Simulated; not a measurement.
**The (001) face of hcp Mg (6-atom slab): surface electronic structure**

How far below the vacuum do the levels of the (001) face of hcp Mg (6-atom slab) lie, and where along the normal do they sit?

What experiments report for this system:
- Work function, clean Mg(0001) work function: 3.84 eV (clean Mg surface, quoted literature value; literature value quoted for comparison; surface orientation of the measured sample not stated explicitly). Quoted in “O adsorption and incipient oxidation of the Mg(0001) surface”, 2003, arxiv:cond-mat/0307038.
- Relaxation, expansion of first interlayer distance relative to bulk spacing: 1.7 % (clean Mg(0001), quoted literature value; literature value quoted for comparison; temperature not stated). Quoted in “O adsorption and incipient oxidation of the Mg(0001) surface”, 2003, arxiv:cond-mat/0307038.

Main program and level: unnamed code; DFT, PBEsol, plane-wave PAW, default files, scalar-relativistic.

## (1) Set-up

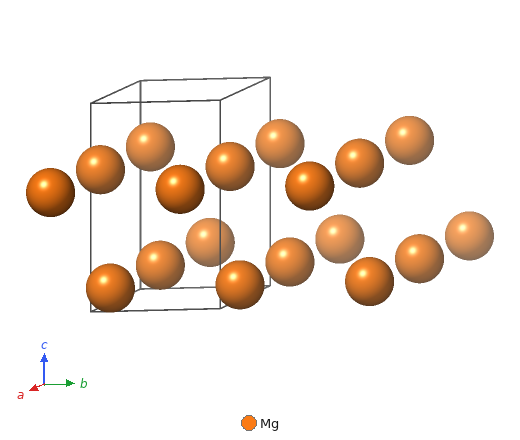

The cell as given, slightly off an axis (magnesium orange). 3×3×1 cells are drawn.

## (2) The crystal that the slab is cut from

The crystal itself, as given and without relaxation, is the reference for what the surface changes.

The input, input.yaml:

```yaml
crystal:
  lattice:
    - [3.2093, 0.0, 0.0]
    - [-1.60465, 2.7793353284, 0.0]
    - [0.0, 0.0, 5.2103]
  atoms:
    - { symbol: Mg, position: [0.6666666667, 0.3333333333, 0.75] }
    - { symbol: Mg, position: [0.3333333333, 0.6666666667, 0.25] }
kpoints:
  mp_grid: { grid: [18, 18, 8] }
scf:
  occupations: { method: fermi_dirac, width: 0.05 }
  n_extra_bands: 12
hamiltonian:
  xc: pbesol
  pseudopotentials: { kind: paw }
output:
  forces: true
  stress: true
  efg: { contact_densities: true }
  dos:
    projected: true
    de: 0.05
    e_range: [-30, 12]
    nscf_kmesh: { grid: [18, 18, 12] }
```

The run is started by

```sh
dft run input.yaml --threads 4 --pin off --max-ram 10240MiB --backend cpu --events-out ev --progress --plain --runs-dir out
```

Numbers of over 12 decimals in the logs are rounded to 6 here.

What it wrote:

```text
scf.n_extra_bands = 12 over 10 filled bands (N_el = 20.0): the run solves 22 bands
Engine: dft, aarch64-unknown-linux-gnu
Pseudopotentials: kind: paw
Pseudopotential: Mg, paw, valence charge 10, recommended cutoff 420 eV (normal), Mg.paw
Functional definition: PBEsol
  exchange = pbesol_x
  correlation = pbesol_c
Crystal: 2 atoms, lattice volume = 46.474 Å³
Basis set: ecut = 420 eV, 941 PW (Γ), exchange–correlation on 48×48×72 points (8 copies of the dense FFT grid, shifted against one another)
Bands: 22, of which v1, the nominal top of the filled ones, is band 10 counted from 1 (9 counted from 0)
Symmetry: 24 space group operations
Space group: P63/mmc (ITA 194), of the structure as read, at distance tolerance 3.6e-5 Å
k-points: 185 of 2592
Non-local potential: Mg, projectors of the file, l = 0: 3, l = 1: 2, l = 2: 1
PAW form: soft (Blöchl's): semilocal exchange-correlation on the pseudo side does not see the compensation charge
PAW frozen core: Mg, regenerated for the run's functional, and the local potential with it (the file was generated under x = pbe(κ = 0.804, μ = 0.219515), c = pbe(β = 0.066725))
PAW one-centre angular grid: Mg, 110 points (default); XC on 64 Gauss nodes
Initial density: superposition of atomic densities (neutral atoms: chi_scale 0, normalization atom), corrected by the library's trained network
Initial wavefunctions: pseudopotential atomic-orbital guess
Functional: x = pbesol(κ = 0.804, μ = 0.123457), c = pbesol(β = 0.046)
SCF iter   1: F=—  HF=-3824.101691 eV  |F-HF|=—  |Δ(HF+E_count)|=         —  Δρ=1.92e-3  dr2=8.47e-4  ethr=1.77e-3  ⟨swp⟩=5.4  Hψ=18590  notcnv=0  defer=586
preconditioner: auto → none  [metal: Δε(μ)=0.010 eV  Ē_g=12.557 eV  σ=0.050 eV  W_gap=0.05  n_scr=8 (ndim 8)  ℏωp=10.9 eV  f_vac=0.000  D(μ)=0.95/eV (n_scr^D=2)  sad-step TF]
SCF iter   2: F=—  HF=-3824.100830 eV  |F-HF|=—  |Δ(HF+E_count)|=   8.61e-4  Δρ=8.94e-4  dr2=2.54e-4  ethr=4.23e-6  ⟨swp⟩=2.8  Hψ=7541  notcnv=0  defer=672
SCF iter   3: F=—  HF=-3824.100737 eV  |F-HF|=—  |Δ(HF+E_count)|=   9.29e-5  Δρ=1.40e-4  dr2=7.92e-6  ethr=1.27e-6  ⟨swp⟩=2.1  Hψ=4897  notcnv=0  defer=672
SCF iter   4: F=—  HF=-3824.100742 eV  |F-HF|=—  |Δ(HF+E_count)|=   4.88e-6  Δρ=4.99e-5  dr2=5.24e-7  ethr=3.96e-8  ⟨swp⟩=2.0  Hψ=4944  notcnv=0  defer=672
iter 5 did not close the SCF: its close was put off for the readings that it lacked (scf_convergence_deferred on its scf_iter line)
SCF iter   5: F=-3824.100741 eV  HF=-3824.100741 eV  |F-HF|=3.78e-8  |Δ(HF+E_count)|=   5.67e-7  Δρ=1.05e-5  dr2=2.64e-8  ethr=2.62e-9  ⟨swp⟩=2.0  Hψ=5036  notcnv=0  defer=672
SCF iter   6: F=-3824.100741 eV  HF=-3824.100741 eV  |F-HF|=1.63e-10  |Δ(HF+E_count)|=   2.32e-8  Δρ=6.92e-7  dr2=1.14e-10  ethr=1.32e-10  ⟨swp⟩=6.3  Hψ=15815  notcnv=0
SCF 1 converged in 6 iterations: F = -3824.100741 eV  dr2 = 1.14e-10
  greatest PAW one-centre occupation: 1.000 electrons in one spin orbital (limit 2), on the Mg atom at site 1 (counted from 0), in its partial waves of l = 0
NSCF: frozen V_eff on 259 k-points
SCF converged after 6 iterations
Free energy (F): -3824.100741 eV
Harris-Foulkes:  -3824.100741 eV  (|F-HF|=1.63e-10)
Internal energy: -3824.093247 eV  (E = F + TS)
E sigma→0 (E₀):  -3824.096994 eV
Entropy (-TS):   -0.007494 eV (-3.747 meV/atom)
Fermi energy:    5.510912 eV
--- Per-component energies (eV) ---
  E_band       = -714.696854
  E_kinetic    = 149.523385
  E_local      = -3250.409120  (includes V_loc(G=0)·N_el)
  E_nonlocal   = 192.721901
  E_hartree    = 1160.117165
  E_xc         = -56.090955
  E_vxc        = -72.715055  (∫ρ·V_xc dr)
  E_paw        = -562.681519  (= ΣΔE_a)
  E_vpaw       = -54.052899  (= ΣTr[D̂ρ^β])
  E_aug_tail   = -0.000006  (compensation charges beyond the density's cutoff)
  E_ewald      = -1457.391822
  E_core_change = 0.117725  (= ΣΔE_core)
  E_smearing   = -0.007494  (= −TS)
  E_closure    = 0.000000  (closes the sum)
  Σ components = -3824.100741   (vs F -3824.100741, Δ=0.00e0)
--- Forces (eV/Å), atoms counted from 1 ---
  atom   1  Mg     0.00000000    -0.00000000     0.00000000
  atom   2  Mg     0.00000000     0.00000000     0.00000000
  max |Σ_I F_I| component: 4.63e-18 eV/Å
--- Stress (GPa, compression-positive) ---
       -0.958282       0.000000       0.000000
        0.000000      -0.958282       0.000000
        0.000000       0.000000      -1.448165
  P = ⅓ Tr σ = -1.1216 GPa (-11.216 kbar)
--- PAW observables at the nuclei: V_zz in 10²¹ V/m², potentials from the cell's mean, atoms counted from 1 ---
  atom   1  Mg V_zz =    +0.086347   η = 0.0000   by run symmetry: allowed
            electrostatic potential = -1098.205691 V   contact ρ = 7766.179173 e/Å³
  atom   2  Mg V_zz =    +0.086347   η = 0.0000   by run symmetry: allowed
            electrostatic potential = -1098.205691 V   contact ρ = 7766.179173 e/Å³
--- Band table (eV; the first three rows and the last of 185) ---
  k-point 0: bands = [... 6 lower, -37.0878, -37.0878, -1.3690, 3.8476, 4.2670, 16.3723, 16.3723, 16.4587, ... 8 higher]
  k-point 1: bands = [... 6 lower, -37.0880, -37.0880, -1.2819, 2.7948, 5.4703, 16.3488, 16.4418, 16.4418, ... 8 higher]
  k-point 2: bands = [... 6 lower, -37.0885, -37.0885, -1.0212, 1.7117, 7.0046, 14.4474, 16.6429, 16.6429, ... 8 higher]
  k-point 184: bands = [... 6 lower, -37.0950, -37.0950, 5.7151, 5.7151, 6.1828, 6.1828, 7.0224, 7.0224, ... 8 higher]
```

Run time: 3.8 s. Hardware: 4 threads of Arm Neoverse V1, shared host; peak memory 0.43 GiB; 14 s of CPU time.

In the SCF lines HF is the Harris–Foulkes energy and dr2 the Hartree energy of the density residual, in eV; the loop may stop once dr2 is under the threshold and the program's other checks hold. Hψ counts applications of the Hamiltonian.

This step gave:

| Property | Result |
| --- | --- |
| free energy | -3824.1007 eV |
| energy at zero smearing | -3824.0970 eV |
| smearing term TS | 0.007494 eV |
| Fermi energy | 5.511 eV |
| symmetry operations | 24 |
| pressure | -1.122 GPa |
| zero of energy | Fermi level |
| share of occupied states in no projected shell | 0.2748 of the occupied states in the window |
| DOS at the Fermi level | 0.7794 states/eV/cell |

The DOS has structure finer than the step of the table below, so its rows give means over 1 eV, whole bins alone (the curve runs from -8.32 to 12.0 eV). Peaks (eV: height): total -1.1: 0.965, 0.7: 1.08, 10.9: 1.57; Mg 3s -2.4: 0.589, 0.7: 0.355, 2.1: 0.208; Mg 3p* 10.9: 1.56.

* holds the states left over by the projection beside any projected weight of its own. Table of DOS by E, zero at the Fermi level; means over each step; values in states/eV/cell:

```
E (eV)   total    Mg 3s   Mg 3p*
    -7  0.0412   0.0412   2.6e-5
    -6   0.286    0.285   8.7e-4
    -5   0.435    0.430  0.00584
    -4   0.550    0.526   0.0247
    -3   0.653    0.571   0.0813
    -2   0.757    0.530    0.227
    -1   0.869    0.371    0.498
     0   0.768    0.278    0.490
     1    1.02    0.262    0.761
     2   0.974    0.172    0.802
     3    1.08    0.147    0.934
     4    1.13   0.0875     1.04
     5    1.11   0.0629     1.05
     6    1.22   0.0749     1.15
     7    1.33   0.0485     1.28
     8    1.31   0.0269     1.29
     9    1.41   0.0257     1.38
    10    1.46   0.0166     1.45
    11    1.40  0.00942     1.39
```

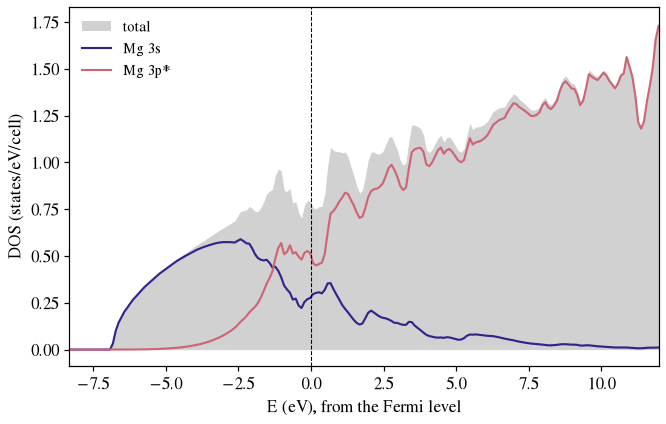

DOS against E.

This run's widths, added to any smearing of the DOS itself: Gaussian 0.45 eV, Lorentzian 0.1 eV. Table of intensity by binding energy, zero at the Fermi level; values in % of the maximum within 13 eV:

```
binding energy (eV)  21.2 eV  150 eV  1486.7 eV  5950 eV  9251.7 eV
                 -1     1.02    1.21      0.960    0.930      0.927
                  0     28.4    37.6       25.4     23.9       23.8
                  1     73.9    90.8       68.4     65.7       65.4
                  2     94.1    97.5       92.8     92.2       92.1
                  3     98.3    95.2       99.1     99.4       99.4
                  4     89.5    84.6       90.8     91.5       91.5
                  5     72.9    68.2       74.2     74.8       74.8
                  6     48.5    45.2       49.4     49.8       49.8
                  7     5.52    5.17       5.61     5.66       5.66
                  8    0.632   0.607      0.638    0.641      0.641
```

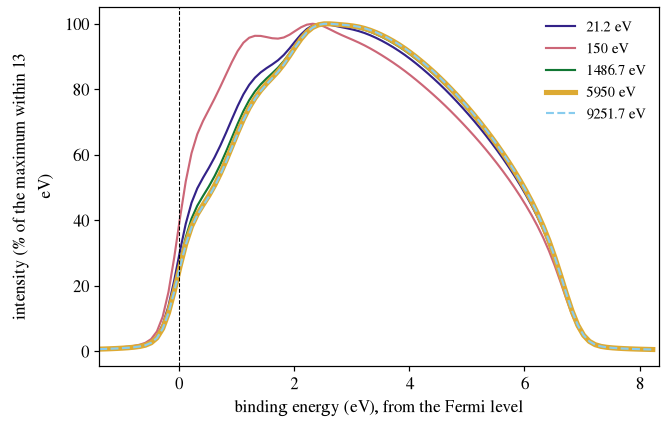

Intensity against binding energy.

Maxima picked by a test of local sharpness, so broad peaks and shoulders can be missing; peaks within 0.45 eV of a curve's cut are left out. Valence peaks, by row:

```
photon energy (eV)  binding energy (eV)  height (% of the maximum within 13 eV)  main shell  its share (%)
              21.2                  2.5                                     100       Mg 3s          96.97
               150                 2.35                                     100       Mg 3s          89.58
               150                 1.35                                   96.37       Mg 3s           72.6
              1487                 2.55                                     100       Mg 3s           98.9
              5950                 2.55                                     100       Mg 3s          99.76
              9252                 2.55                                     100       Mg 3s          99.86
```

The spectra weight each projected shell by its atomic cross section (Dirac–Hartree–Slater) and angular factor, for linear light with the analyser at 30° from the polarisation. Broadening, on top of any smearing of the DOS itself: a Gaussian of 0.45 eV and a Lorentzian of 0.1 eV plus 0 times the binding energy (full widths), Fermi edge at 300 K. Curves are cut 10 eV under the photon energy, above any shell that the free atom's threshold puts out of reach, or at the lower edge of the window: 8.3 eV at 21.2 eV, 8.3 eV at 150 eV, 8.3 eV at 1486.7 eV, 8.3 eV at 5950 eV and 8.3 eV at 9251.7 eV. Dipole terms alone, which is rough above 3 keV; no background, satellites or final-state effects.

Share of each shell in the spectrum's area (%), by photon energy:

```
 shell  21.2 eV  150 eV  1486.7 eV  5950 eV  9251.7 eV
 Mg 3s     95.4    86.7       98.2     99.6       99.8
Mg 3p*      4.6    13.3        1.8      0.4        0.2
```

At the Fermi level the DOS is 0.78 states/eV a cell.

## (3) Relaxation

System of this step: Mg. The cell holds 6 atoms: 6 Mg. Its edges and angles: a = 3.209 Å, b = 3.209 Å, c = 29.026 Å, α = 90.0°, β = 90.0°, γ = 120.0°. It derives from Mg. How the cell was made: stoichiometric; both faces alike. Regions: L1, 1 atom (1 Mg); L2, 1 atom (1 Mg); L3, 1 atom (1 Mg); rest, 3 atoms (3 Mg). Vacuum lies along c.

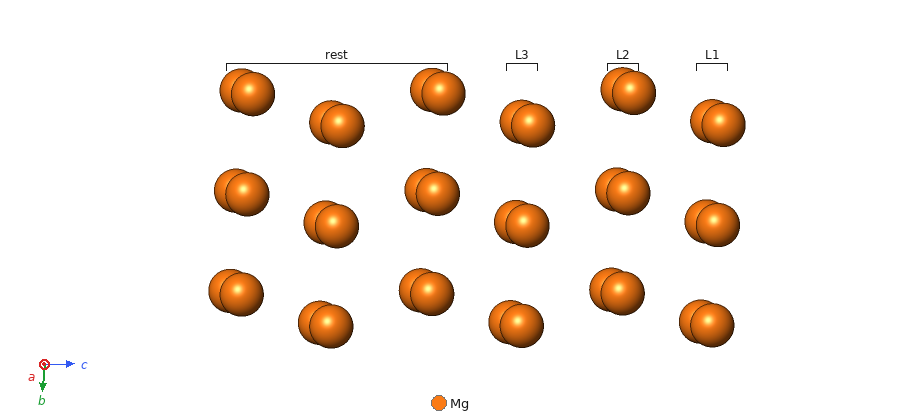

The cell of this step (magnesium orange). 2×3×1 cells are drawn.

Levels and vacuum steps follow bond lengths, so the atoms are relaxed first. 2 atoms are held to stand for the bulk.

The input, input.yaml:

```yaml
crystal:
  lattice:
    - [3.2093, 0.0, 0.0]
    - [-1.60465, 2.7793353284, 0.0]
    - [0.0, 0.0, 29.02575]
  atoms:
    - { symbol: Mg, position: [0.333333333, 0.666666667, 0.72438266] }
    - { symbol: Mg, position: [0.666666667, 0.333333333, 0.634629596] }
    - { symbol: Mg, position: [0.333333333, 0.666666667, 0.544876532] }
    - { symbol: Mg, position: [0.666666667, 0.333333333, 0.455123468] }
    - { symbol: Mg, position: [0.333333333, 0.666666667, 0.365370404] }
    - { symbol: Mg, position: [0.666666667, 0.333333333, 0.27561734] }
kpoints:
  mp_grid: { grid: [12, 12, 1] }
scf:
  occupations: { method: fermi_dirac, width: 0.05 }
  n_extra_bands: 8
hamiltonian:
  xc: pbesol
  pseudopotentials: { kind: paw }
output:
  forces: true
  write_potential: true
  volumetric_format: []
relax:
  f_tol: 0.03
  max_steps: 45
  constraints: [{ sites: [2, 3] }]
```

What it wrote:

```text
[...]
Crystal: 6 atoms, lattice volume = 258.902 Å³
Basis set: ecut = 420 eV, 5125 PW (Γ), exchange–correlation on 48×48×400 points (8 copies of the dense FFT grid, shifted against one another)
Bands: 38, of which v1, the nominal top of the filled ones, is band 30 counted from 1 (29 counted from 0)
Symmetry: 12 space group operations
[...]
k-points: 19 of 144
[...]
SCF iter   1: F=—  HF=-11471.587607 eV  |F-HF|=—  |Δ(HF+E_count)|=         —  Δρ=1.44e-3  dr2=7.11e-3  ethr=1.77e-3  ⟨swp⟩=12.2  Hψ=3954  notcnv=0  defer=5
[...]
SCF iter   6: F=-11471.588038 eV  HF=-11471.588038 eV  |F-HF|=3.56e-7  |Δ(HF+E_count)|=   1.09e-6  Δρ=6.19e-6  dr2=4.57e-7  ethr=3.66e-8  ⟨swp⟩=9.1  Hψ=4413  notcnv=0
SCF 1 converged in 6 iterations: F = -11471.588038 eV  dr2 = 4.57e-7
[...]
relax step   1: F+E_penalty+E_count = -11471.58803758 eV  Δ(F+E_penalty+E_count) = +0.000e0 eV  max|allowed force component| = 6.732e-2 eV/Å  Δτ_max = 0.0000 Å  (6 SCF iters, dr2 threshold 2.25e-5 eV, accepted)
[...]
iter 1 solved again at ethr=4.01e-5 eV; its pass at ethr=3.10e-3 eV (dr2=2.40e-2 eV) is discarded
[...]
SCF iter   6: F=-11471.593877 eV  HF=-11471.593877 eV  |F-HF|=1.20e-9  |Δ(HF+E_count)|=   3.42e-8  Δρ=8.47e-7  dr2=4.61e-9  ethr=1.64e-10  ⟨swp⟩=7.0  Hψ=4056  notcnv=0
SCF 2 converged in 6 iterations: F = -11471.593877 eV  dr2 = 4.61e-9
relax step   2: F+E_penalty+E_count = -11471.59387663 eV  Δ(F+E_penalty+E_count) = -5.839e-3 eV  max|allowed force component| = 1.383e-2 eV/Å  Δτ_max = 0.0621 Å  (6 SCF iters, accepted)
NSCF: frozen V_eff on 19 k-points
the band table was solved once a step of the walk had ended and its energy, with any forces and stress, was formed, with the checks that follow a solve (3862 applications of the Hamiltonian). They found nothing against the state; the energy, forces and stress were not computed again (output.eigenvalues in the input reference)
WARN: The output density's exchange-correlation potential varies sharply where the density is thin. Do not read a vacuum level from v_tot or v_xc, or from such a field of the output density. On a cell that repeats whose density bears no net charge and no dipole along the vacuum's axis use v_es (v_loc + v_h of the components); under efield.dipole_correction with no amplitude use v_es + v_field, which holds any externa [...]
SCF converged after 6 iterations
Free energy (F): -11471.593877 eV
[...]
Internal energy: -11471.563585 eV  (E = F + TS)
E sigma→0 (E₀):  -11471.578731 eV
Entropy (-TS):   -0.030292 eV (-5.049 meV/atom)
Fermi energy:    1.259483 eV
[...]
--- Forces (eV/Å), atoms counted from 1 ---
  atom   1  Mg     0.00000000     0.00000000    -0.01382736
  atom   2  Mg     0.00000000    -0.00000000     0.00003910
  atom   3  Mg     0.00000000     0.00000000    -0.07159547
  atom   4  Mg     0.00000000    -0.00000000     0.07159547
  atom   5  Mg     0.00000000     0.00000000    -0.00003910
  atom   6  Mg    -0.00000000    -0.00000000     0.01382736
  max |Σ_I F_I| component: 4.63e-18 eV/Å
--- Band table (eV; the first three rows and the last of 19) ---
  k-point 0: bands = [... 26 lower, -4.4160, -3.5562, -2.4100, -1.0531, 0.1367, 1.8524, 3.3168, 4.4466, ... 4 higher]
  k-point 1: bands = [... 26 lower, -4.2816, -3.4228, -2.2777, -0.9214, 0.2623, 1.9792, 3.4430, 4.5751, ... 4 higher]
  k-point 2: bands = [... 26 lower, -3.8796, -3.0238, -1.8823, -0.5283, 0.6390, 2.3552, 3.8148, 4.9547, ... 4 higher]
  k-point 18: bands = [... 26 lower, 0.7874, 1.1182, 1.1182, 1.1341, 1.6648, 1.6648, 1.7461, 2.5275, ... 4 higher]
--- Relaxed structure (2 steps of the walk, 2 accepted, 0 SCFs on fresh bases) ---
  F+E_penalty+E_count = -11471.59387663 eV   max|allowed force component| = 1.383e-2 eV/Å
  atoms:
    - { symbol: Mg, position: [0.333333, 0.666667, 0.722242] }
    - { symbol: Mg, position: [0.666667, 0.333333, 0.632712] }
    - { symbol: Mg, position: [0.333333, 0.666667, 0.544876532] }
    - { symbol: Mg, position: [0.666667, 0.333333, 0.455123] }
    - { symbol: Mg, position: [0.333333, 0.666667, 0.367288] }
    - { symbol: Mg, position: [0.666667, 0.333333, 0.277758] }
```

Wall time 4.4 s (4 threads); peak memory 0.6 GiB.

Step by step:

```
step  energy less that of the first step (eV)  largest force component (eV/Å)
   1                                   0.0000                          0.0673
   2                                  -0.0058                          0.0138
```

The run keeps the 12 symmetry operations that it works with, so distortions that break them were not tested.

The atoms that moved most (Å):

```
atom     dx     dy      dz  length
 Mg1  0.000  0.000  -0.062   0.062
 Mg6  0.000  0.000   0.062   0.062
 Mg2  0.000  0.000  -0.056   0.056
 Mg5  0.000  0.000   0.056   0.056
```

The relaxed structure:

```xyz
6
Lattice="3.2093 0.0000 0.0000 -1.6047 2.7793 0.0000 0.0000 0.0000 29.0257" Properties=species:S:1:pos:R:3
Mg    0.0000    1.8529   20.9636
Mg    1.6047    0.9264   18.3650
Mg    0.0000    1.8529   15.8154
Mg    1.6047    0.9264   13.2103
Mg    0.0000    1.8529   10.6608
Mg    1.6047    0.9264    8.0621
```

This step gave:

| Quantity | Value |
| --- | --- |
| free energy | -11471.5939 eV |
| energy at zero smearing | -11471.5787 eV |
| smearing term TS | 0.03029 eV |
| Fermi energy | 1.259 eV |
| symmetry operations | 12 |
| work function, upper face | 3.767 eV |
| work function, lower face | 3.767 eV |

The relaxation ends 1.0 meV an atom lower, with a largest force component of 0.014 eV/Å on the free atoms.

(Continued in part 2 of 3.)

[Logs are printed without paths, hosts, clocks, repeated set-up lines and the standing remarks that a program may print on its own settings, such as how far it seeks lower states.]

[Hosts, paths, dates, database ids (printed as entryN), source tags and the programs' standing remarks are cut or masked in the printed files.]

[Maps of the electrostatic potential energy from the program leave out the sawtooth potential of an applied field or a dipole correction, so their vacuum need not be flat; work functions include it.]
